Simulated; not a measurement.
# 1T-PtSe₂ monolayer stretched by 4 %: density of states by element and shell

1T-PtSe₂ monolayer stretched by 4 %, a = 3.873 Å in the plane. Computed with PBEsol (a plane-wave cutoff of 420 eV and 12 × 12 × 1 k-points). The curves are smoothed (Gaussian, σ = 0.14 eV). Zero is the top of the valence band. Much of the empty weight without a curve is what the projection leaves unassigned; the run counts them as Pt 6p, though other empty shells have a part in them.

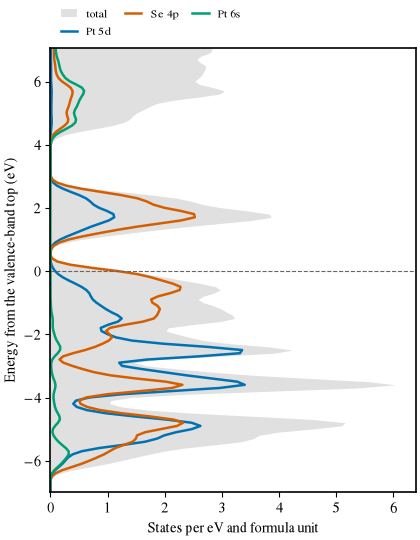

**What are the lowest empty states made of?** Mostly Se 4p (66 %) with Pt 5d (29 %), counted over 1.5 eV from the edge.

**Which shell makes up most of the top of the valence band?** Mostly Se 4p (78 %) with Pt 5d (20 %), counted over the uppermost 1 eV.

**Where in the plot is the highest peak of filled states, and what makes it?** Near −3.6 eV; a mix of Pt 5d (58 %) and Se 4p (37 %).

PBEsol as a rule gives too small a gap. Spin–orbit coupling is left out; with Pt it would split and shift some states.

Run time: 3.5 s on 4 threads of Intel Xeon 6975P-C (Granite Rapids), shared host (SCF, states at listed k-points and DOS, PBEsol, PtSe2, 3 atoms, k-mesh 12×12×1, cutoff 420 eV).
